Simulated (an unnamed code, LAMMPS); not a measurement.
# Hybrid functionals on liquid (K,Li)2CO3 at 1100 K (180 atoms)

Wanted: a ladder of functionals for liquid (K,Li)2CO3 at 1100 K (180 atoms) at one geometry.

Calculated with the unnamed code; Kohn-Sham DFT, PBE, PAW (set soft_2), plane waves.

## 1. The starting structure

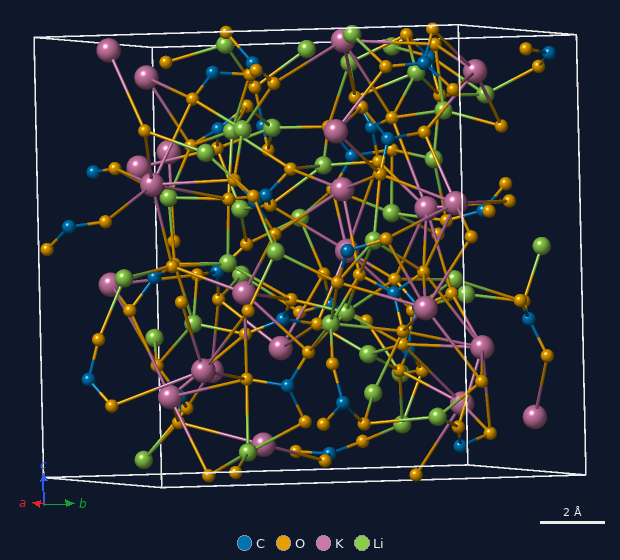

Start, viewed slightly off an axis; carbon blue, oxygen orange, potassium pink, lithium green. Some periodic images of atoms are drawn too.

The cell holds 180 atoms: 30 C, 90 O, 23 K and 37 Li. Cell: a = 13.844 Å, b = 13.844 Å, c = 13.844 Å, α = 90.0°, β = 90.0°, γ = 90.0°. 23 K+, 37 Li+, 30 CO3 2- placed at random, at 1.85 g/cm³; overlaps pushed apart, then 10 ps at 1500 K with harmonic planar carbonate ions with charges +1 on C and -1 on O; Joung-Cheatham ions (J. Phys. Chem. B 112, 9020 (2008)); charges of ions scaled by 0.8. Snapshot after 20 ps at 1100 K and fixed volume. The starting density is a measured one.

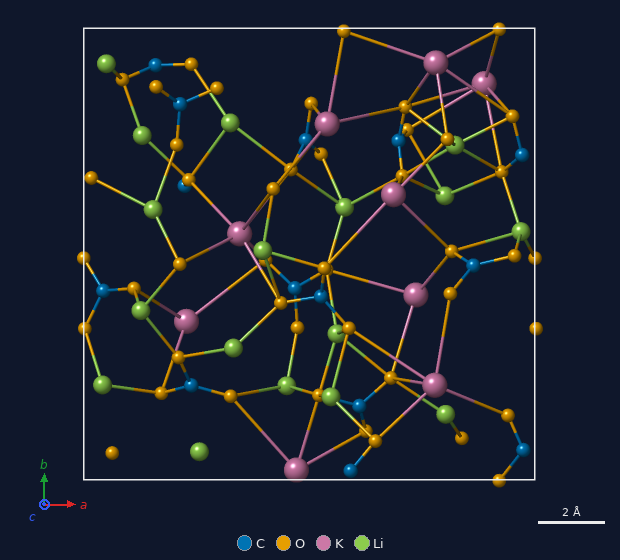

A slice 6 Å thick through the middle of the cell. Bonds to atoms that aren't drawn are left out.

What the set-up can't give: The network of bonds at the start is that of the classical potential that made the cell, and needn't be the one that DFT or experiment would give. Only the Γ point is sampled, in a cell whose shortest periodic width is 14 Å.

## 2. Making the structure

A classical potential makes the cell.

This step: classical MD, harmonic planar carbonate ions with charges +1 on C and -1 on O; Joung-Cheatham ions (J. Phys. Chem. B 112, 9020 (2008)); charges of ions scaled by 0.8 (LAMMPS 22 Jul 2025 - Update 4).

Contents of in.lmp:

```
# liquid (K,Li)2CO3
units real
atom_style full
boundary p p p
bond_style harmonic
angle_style harmonic
dihedral_style opls
improper_style harmonic
special_bonds lj 0 0 0.5 coul 0 0 0.75
read_data data.lmp
neigh_modify delay 0 every 1 check yes one 4000
comm_modify cutoff 12.0
timestep 0.5
thermo_style custom step time temp pe press density
thermo_modify norm yes
# push overlapping molecules apart
pair_style soft 2.6
pair_coeff * * 0.0
variable a equal ramp(1,60)
fix ad all adapt 1 pair soft a * * v_a
velocity all create 1500 247211 mom yes dist gaussian
fix lim all nve/limit 0.03
fix lan all langevin 1500 1500 50 247212 zero yes
thermo 1000
run 3000 post no
unfix ad
pair_style lj/cut/coul/long 9.0
pair_modify mix arithmetic tail yes
pair_coeff 1 1 0.0860 3.4000   # C
pair_coeff 2 2 0.1553 3.1660   # O
pair_coeff 3 3 0.4297 2.8384   # K
pair_coeff 4 4 0.3367 1.4094   # Li
kspace_style pppm 1.0e-4
thermo 100
# [... 16 lines left out ...]
compute msd all msd com yes
thermo 5000
fix md all nvt temp 1100 1100 100
run 20000 post no
print "== T1100: mean square displacement over the hold $(c_msd[4]:%.2f) A^2"
unfix md
uncompute msd
write_dump all custom T1100.dump id type xs ys zs modify sort id
```

Started as:

```
lmp -in in.lmp -log none -nocite
```

Numbers of over 12 decimals in the logs are rounded to 6 here.

Output:

```text
LAMMPS (22 Jul 2025 - Update 4)
Reading data file ...
  orthogonal box = (0 0 0) to (13.84441 13.84441 13.84441)
  180 atoms
  orthogonal box = (0 0 0) to (13.84441 13.84441 13.84441)
  90 bonds
  90 angles
  30 impropers
   Step          Time           Temp          PotEng         Press         Density
         0   0              1500           0.075235989    15105.901      1.8499986
      1000   500            1646.4319      3.1491458      32614.443      1.8499986
      2000   1000           1707.9076      2.544051       47088.919      1.8499986
      3000   1500           1451.4767      2.8224909      55575.33       1.8499986
3000 steps with 180 atoms
PPPM initialization ...
  G vector (1/distance) = 0.31410717
  grid = 10 10 10
  estimated relative force accuracy = 5.3152514e-05
   Step          Time           Temp          PotEng         Press         Density
[... 14 lines left out ...]
      2000   1000           1514.3082     -54.112503      12390.378      1.8499986
2000 steps with 180 atoms
   Step          Time           Temp          PotEng         Press         Density
      2000   1000           1514.3082     -54.112503      12390.378      1.8499986
[... 5 lines left out ...]
10000 steps with 180 atoms
   Step          Time           Temp          PotEng         Press         Density
[... 4 lines left out ...]
5000 steps with 180 atoms
   Step          Time           Temp          PotEng         Press         Density
[... 2 lines left out ...]
     25000   24000          1119.9389     -54.720949     -8898.8711      1.8499986
     30000   29000          1158.1714     -55.369568     -2158.1369      1.8499986
     35000   34000          1178.612      -54.858829      5549.163       1.8499986
     37000   36000          1020.539      -54.99739      -2175.581       1.8499986
20000 steps with 180 atoms
== T1100: mean square displacement over the hold 26.96 A^2
```

The input also reads data.lmp (atoms, bonds and types; not printed here).

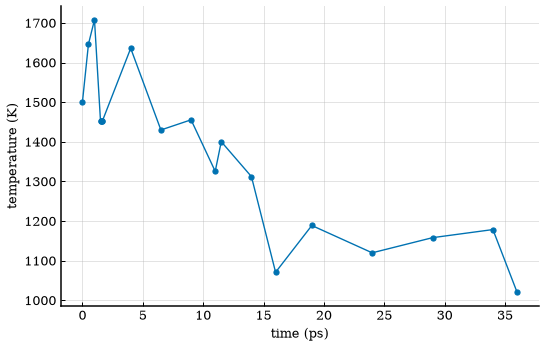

Temperature, plotted against time.

## 3. Plane-wave single point

The first run fixes the reference, at a cutoff of 420 eV.

Contents of input.yaml:

```yaml
crystal:
  lattice:
    - [13.84441, 0.0, 0.0]
    - [0.0, 13.84441, 0.0]
    - [0.0, 0.0, 13.84441]
  atoms:
    - { symbol: C, position: [0.22429, 0.65114, 0.28939] }
    - { symbol: O, position: [0.30509, 0.65145, 0.24072] }
    - { symbol: O, position: [0.15008, 0.66155, 0.24308] }
    - { symbol: O, position: [0.23329, 0.66463, 0.37827] }
    - { symbol: C, position: [0.49254, 0.75237, 0.37646] }
    - { symbol: O, position: [0.50448, 0.83362, 0.40544] }
    - { symbol: O, position: [0.52635, 0.72136, 0.29263] }
    - { symbol: O, position: [0.4594, 0.68733, 0.44279] }
    - { symbol: C, position: [0.61111, 0.16346, 0.45903] }
    - { symbol: O, position: [0.68094, 0.22548, 0.48034] }
    - { symbol: O, position: [0.52165, 0.18716, 0.48964] }
    - { symbol: O, position: [0.6255, 0.10773, 0.38496] }
    - { symbol: C, position: [0.4599, 0.64159, 0.78991] }
    - { symbol: O, position: [0.43481, 0.5966, 0.85932] }
    - { symbol: O, position: [0.42033, 0.64451, 0.71264] }
    - { symbol: O, position: [0.51313, 0.70423, 0.8083] }
    - { symbol: C, position: [0.78002, 0.76752, 0.75225] }
    - { symbol: O, position: [0.70828, 0.83346, 0.76728] }
    - { symbol: O, position: [0.8062, 0.75449, 0.6721] }
    - { symbol: O, position: [0.81131, 0.71616, 0.82544] }
    - { symbol: C, position: [0.38452, 0.2584, 0.79802] }
    - { symbol: O, position: [0.44815, 0.21082, 0.76028] }
    - { symbol: O, position: [0.30573, 0.23278, 0.75711] }
    - { symbol: O, position: [0.37956, 0.32589, 0.84868] }
    - { symbol: C, position: [0.24675, 0.71997, 0.95178] }
    - { symbol: O, position: [0.16096, 0.70196, 0.95449] }
    - { symbol: O, position: [0.26974, 0.75016, 0.86356] }
    - { symbol: O, position: [0.3002, 0.68332, 0.00242] }
    - { symbol: C, position: [0.86387, 0.47449, 0.61632] }
    - { symbol: O, position: [0.95489, 0.4963, 0.62574] }
    - { symbol: O, position: [0.81568, 0.50604, 0.54255] }
    - { symbol: O, position: [0.8127, 0.41235, 0.66832] }
    [... 142 atom lines left out ...]
    - { symbol: Li, position: [0.04969, 0.57806, 0.9844] }
    - { symbol: Li, position: [0.73449, 0.41278, 0.78519] }
    - { symbol: Li, position: [0.15416, 0.5987, 0.60289] }
    - { symbol: Li, position: [0.24138, 0.34585, 0.80179] }
    - { symbol: Li, position: [0.33055, 0.05107, 0.05384] }
    - { symbol: Li, position: [0.42036, 0.73803, 0.91293] }
kpoints:
  mp_grid: { grid: [1, 1, 1] }
hamiltonian:
  xc: pbe
scf:
  occupations: { method: fixed }
output:
  forces: true
  stress: true
  populations: true
  dos:
    method: { smearing: { sigma: 0.08 } }
    de: 0.1
    projected: { site_lists: { C: [C], K: [K], Li: [Li], O: [O] } }
  eigenvalues: true
  write_density: true
  write_potential: true
  volumetric_format: npy
```

Started as:

```
dft run input.yaml --threads 10 --pin off --max-ram 102400MiB --backend cuda --events-out ev --progress --plain --runs-dir out
```

Output:

```text
Engine: dft, x86_64-unknown-linux-gnu
Pseudopotentials: kind: paw
Pseudopotential: C, paw, valence charge 4, recommended cutoff 420 eV (normal), C.paw
Pseudopotential: O, paw, valence charge 6, recommended cutoff 420 eV (normal), O.paw
Pseudopotential: K, paw, valence charge 9, recommended cutoff 420 eV (normal), K.paw
Pseudopotential: Li, paw, valence charge 3, recommended cutoff 420 eV (normal), Li.paw
Functional definition: PBE
  parameter kappa = 0.804
  parameter beta = 0.066725
  exchange = pbe_x(kappa = kappa, mu = beta*pi^2/3)
  correlation = pbe_c(beta = beta)
device memory: the entry about to start is reckoned to put 7.0 GiB on a device that reports 78.6 GiB free
GPU FFT provider: cuFFT
GPU libraries: cuBLAS 13.8.2, cuFFT 12.4.0, cuSOLVER 12.3.4
Crystal: 180 atoms, lattice volume = 2653.526 Å³
Basis set: ecut = 420 eV, 51867 PW (Γ), exchange–correlation on 192×192×192 points (8 copies of the dense FFT grid, shifted against one another)
Bands: 669, of which v1, the nominal top of the filled ones, is band 489 counted from 1 (488 counted from 0)
Symmetry: 1 space group operations
Space group: P1 (ITA 1), of the structure as read, at distance tolerance 1.4e-4 Å
k-points: 1
Non-local potential: C, projectors of the file, l = 0: 2, l = 1: 2, l = 2: 1
Non-local potential: O, projectors of the file, l = 0: 2, l = 1: 2, l = 2: 1
Non-local potential: K, projectors of the file, l = 0: 3, l = 1: 2, l = 2: 2
Non-local potential: Li, projectors of the file, l = 0: 3, l = 1: 2, l = 2: 1
PAW form: soft (Blöchl's): semilocal exchange-correlation on the pseudo side does not see the compensation charge
PAW one-centre angular grid: C, 110 points (default); XC on 64 Gauss nodes
PAW one-centre angular grid: O, 110 points (default); XC on 64 Gauss nodes
PAW one-centre angular grid: K, 110 points (default); XC on 64 Gauss nodes
PAW one-centre angular grid: Li, 110 points (default); XC on 64 Gauss nodes
Initial density: superposition of atomic densities (neutral atoms: chi_scale 0, normalization atom), corrected by the library's trained network
Initial wavefunctions: pseudopotential atomic-orbital guess
GPU buffer pool allocated for 884736 grid points (all kernels)
GPU transforms: local potential and band sums: pruned to the plane-wave sphere, on 96×96×96
Functional: x = pbe(κ = 0.804, μ = 0.219515), c = pbe(β = 0.066725)
SCF iter   1: F=—  HF=-101601.648496 eV  |F-HF|=—  |Δ(HF+E_count)|=         —  Δρ=2.75e-3  dr2=3.69e-1  ethr=1.77e-3  ⟨swp⟩=5.0  Hψ=2344  notcnv=0  defer=177
preconditioner: auto → Resta (q_TF=auto, 2.310 Å⁻¹)  ε∞=2.9  [insulator: Δε(μ)=2.366 eV  Ē_g=15.395 eV  n_scr=514 (ndim 8)  ℏωp=21.0 eV  f_vac=0.209  ε∞_Penn≈2.9]
SCF iter   2: F=—  HF=-101601.598838 eV  |F-HF|=—  |Δ(HF+E_count)|=   4.97e-2  Δρ=1.41e-3  dr2=1.00e-1  ethr=3.77e-5  ⟨swp⟩=2.0  Hψ=1039  notcnv=0  defer=178
SCF iter   3: F=—  HF=-101601.603033 eV  |F-HF|=—  |Δ(HF+E_count)|=   4.19e-3  Δρ=8.02e-4  dr2=3.36e-2  ethr=1.02e-5  ⟨swp⟩=3.0  Hψ=891  notcnv=0  defer=178
SCF iter   4: F=—  HF=-101601.597056 eV  |F-HF|=—  |Δ(HF+E_count)|=   5.98e-3  Δρ=3.57e-4  dr2=4.43e-3  ethr=3.43e-6  ⟨swp⟩=3.0  Hψ=891  notcnv=0  defer=178
SCF iter   5: F=—  HF=-101601.596786 eV  |F-HF|=—  |Δ(HF+E_count)|=   2.70e-4  Δρ=1.74e-4  dr2=7.32e-4  ethr=4.52e-7  ⟨swp⟩=2.0  Hψ=1181  notcnv=0  defer=178
SCF iter   6: F=—  HF=-101601.596949 eV  |F-HF|=—  |Δ(HF+E_count)|=   1.63e-4  Δρ=7.01e-5  dr2=1.16e-4  ethr=7.48e-8  ⟨swp⟩=2.0  Hψ=921  notcnv=0  defer=178
SCF iter   7: F=—  HF=-101601.603581 eV  |F-HF|=—  |Δ(HF+E_count)|=   6.63e-3  Δρ=2.77e-5  dr2=1.95e-5  ethr=1.18e-8  ⟨swp⟩=2.0  Hψ=903  notcnv=0  defer=176
SCF iter   8: F=—  HF=-101601.603846 eV  |F-HF|=—  |Δ(HF+E_count)|=   2.65e-4  Δρ=1.06e-5  dr2=2.81e-6  ethr=1.99e-9  ⟨swp⟩=2.0  Hψ=983  notcnv=0  defer=178
SCF iter   9: F=—  HF=-101601.603848 eV  |F-HF|=—  |Δ(HF+E_count)|=   2.20e-6  Δρ=3.63e-6  dr2=3.68e-7  ethr=2.88e-10  ⟨swp⟩=2.0  Hψ=903  notcnv=0  defer=178
SCF iter  10: F=—  HF=-101601.603848 eV  |F-HF|=—  |Δ(HF+E_count)|=   2.66e-7  Δρ=2.23e-6  dr2=1.17e-7  ethr=1.02e-11  ⟨swp⟩=22.0  Hψ=6561  notcnv=0
SCF iter  11: F=-101601.603848 eV  HF=-101601.603848 eV  |F-HF|=7.36e-9  |Δ(HF+E_count)|=   5.09e-9  Δρ=6.16e-7  dr2=9.89e-9  ethr=1.02e-11  ⟨swp⟩=12.0  Hψ=5423  notcnv=0
SCF 1 converged in 11 iterations: F = -101601.603848 eV  dr2 = 9.89e-9
  greatest PAW one-centre occupation: 1.000 electrons in one spin orbital (limit 2), on the Li atom at site 158 (counted from 0), in its partial waves of l = 0
SCF converged after 11 iterations
Free energy (F): -101601.603848 eV
Harris-Foulkes:  -101601.603848 eV  (|F-HF|=7.36e-9)
Internal energy: -101601.603848 eV  (E = F + TS)
E sigma→0 (E₀):  -101601.603848 eV
Fermi energy:    3.157962 eV
--- Per-component energies (eV) ---
  E_band       = -9737.417081
  E_kinetic    = 25338.678325
  E_local      = -77676.193153  (includes V_loc(G=0)·N_el)
  E_nonlocal   = 4245.469023
  E_hartree    = 28772.970351
  E_xc         = -11604.704343
  E_vxc        = -14579.362330  (∫ρ·V_xc dr)
  E_paw        = -36016.631635  (= ΣΔE_a)
  E_vpaw       = -4612.173193  (= ΣTr[D̂ρ^β])
  E_aug_tail   = 0.225559  (compensation charges beyond the density's cutoff)
  E_ewald      = -34661.417974
  E_smearing   = -0.000000  (= −TS)
  E_closure    = -0.000000  (closes the sum)
  Σ components = -101601.603848   (vs F -101601.603848, Δ=0.00e0)
--- Forces (eV/Å), atoms counted from 1 ---
  atom   1  C      4.71655798     1.97431940     0.29701191
  atom   2  O      1.11380866    -1.06108068    -1.49408615
  atom   3  O     -5.23742217    -0.51425750    -1.88087200
  atom   4  O     -0.95669886     0.35779482     3.32112924
  atom   5  C      0.47854417    -4.56231296     0.71738575
  atom   6  O     -0.36471935     4.97291892     0.49026023
  atom   7  O     -1.39722128    -0.81185038     0.07570245
  atom   8  O      0.03726796     0.32479188    -1.82878218
  atom   9  C     -0.10870049     2.43991795    -3.00188696
  atom  10  O      0.33139483    -0.96192163     0.83414031
  atom  11  O      1.83843676    -0.71102163    -0.04456710
  atom  12  O     -0.73478180    -0.20331917     1.35399509
  atom  13  C     -2.51909966    -0.84137072    -0.15219512
  atom  14  O     -3.21716041    -6.47422128     6.39134833
[...]
atom 179  Li    -0.70195546     0.16193745    -0.23343305
  atom 180  Li    -0.20008287    -0.09192344    -0.07049474
  max |Σ_I F_I| component: 6.59e-5 eV/Å
--- Stress (GPa, compression-positive) ---
        6.309757       0.031834       1.096149
        0.031836       5.241341       1.166392
        1.096151       1.166390       4.619634
  P = ⅓ Tr σ = 5.3902 GPa (53.902 kbar)
--- Band table (eV) ---
  k-point 0: bands = ["-43.3684", "-43.0174", "-42.8404", "-42.8024", [... 653 levels ...], "11.2174", "11.2331", "11.2516", "11.2724", "11.3090", "11.3319", "11.3521", "11.3776", "11.4055", "11.4123", "11.4469", "11.4816"]
--- Löwdin populations: 180 sites ---
  site symbol       q [e]
     0      C      3.3223
     1      O      6.7234
     2      O      6.6188
[...]
179     Li      2.2221
  spilling = 0.009411 (of n_electrons = 978.000000)
```

Run time: 4.7 s. Hardware: 1 × NVIDIA H100 80GB HBM3 with 10 threads of AMD EPYC 7R13 (Zen 3), shared host; peak memory 1.5 GiB; 8.1 s of CPU time.

In the SCF lines HF is the Harris–Foulkes energy and dr2 the Hartree energy of the density residual, in eV; the loop may stop once dr2 is under the threshold and the program's other checks hold. Hψ counts applications of the Hamiltonian.

That memory is the host's; the program planned up to 7 GiB on the GPU.

The run gave:

| Item | Value |
| --- | --- |
| free energy | -101601.6038 eV |
| free energy per atom | -564.4534 eV/atom |
| SCF cycles | 11 |
| pressure | 5.39 GPa |
| r.m.s. force component | 2.494 eV/Å |
| longest force | 14.15 eV/Å |
| Fermi energy | 3.158 eV |
| gap (highest filled to lowest empty level) | 1.988 eV |
| spilling of the projection | 0.009411 |

The r.m.s. force component of 2.5 eV/Å and the pressure of 5.4 GPa set the scale for the differences below.

(Part 1 of 4 ends here.)

[Logs are printed without paths, hosts, clocks, repeated set-up lines and the standing remarks that a program may print on its own settings, such as how far it seeks lower states.]

[Hosts, paths, dates, database ids (printed as entryN), source tags and the programs' standing remarks are cut or masked in the printed files.]
